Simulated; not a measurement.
```xyz
4
Lattice="3.9935 0.0000 0.0000 0.0000 3.9935 0.0000 0.0000 0.0000 3.3290" Properties=species:S:1:pos:R:3 pbc="T T T"
Ta    1.9968    1.9968    1.6645
O     0.0000    1.9968    1.6645
O     1.9968    1.9968    0.0000
O     1.9968    0.0000    1.6645
```

Space group P4/mmm; a point of a scan over the structure, not its minimum; a structure from a database of computed crystals, not necessarily the ambient phase; computed pressure about 50 GPa in this cell; PAW files of the earlier set (soft_1); spin-polarised.

Method: DFT PBEsol, scalar-relativistic, plane waves, PAW.

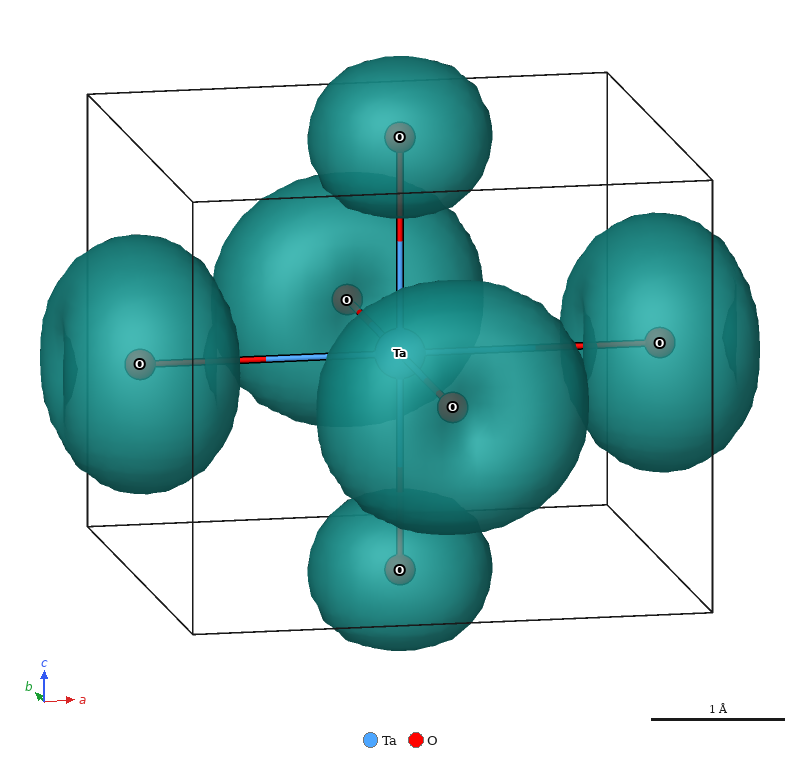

TaO₃. Isosurface of the spin density (up minus down) at +0.02 e/Å³ (teal), seen slightly off an axis. Sticks mark near contacts.

Core electrons are frozen (PAW), and the valence fields are smoothed inside the atomic spheres.

Question: Where is the spin, and how is it ordered?

Answer: The spin density sits on O: +0.3 μB (×2) in one cell of 4 atoms, with smaller moments on other sites: O (up to +0.08 μB): parallel moments (a ferromagnetic arrangement) in this solution. The cell of the calculation (4 atoms) carries 0.8 μB of net spin moment.

Cost: the PBEsol single point behind this (4 atoms in its input) took 53 s of wall time on 2 threads of Arm Neoverse N1, with a peak memory of 0.63 GiB. The command was `dft run input.yaml --threads 2 --pin off --max-ram 4096MiB --backend cpu --events-out ev --progress --plain --runs-dir out`. The host was shared with other jobs. The program was a development build.
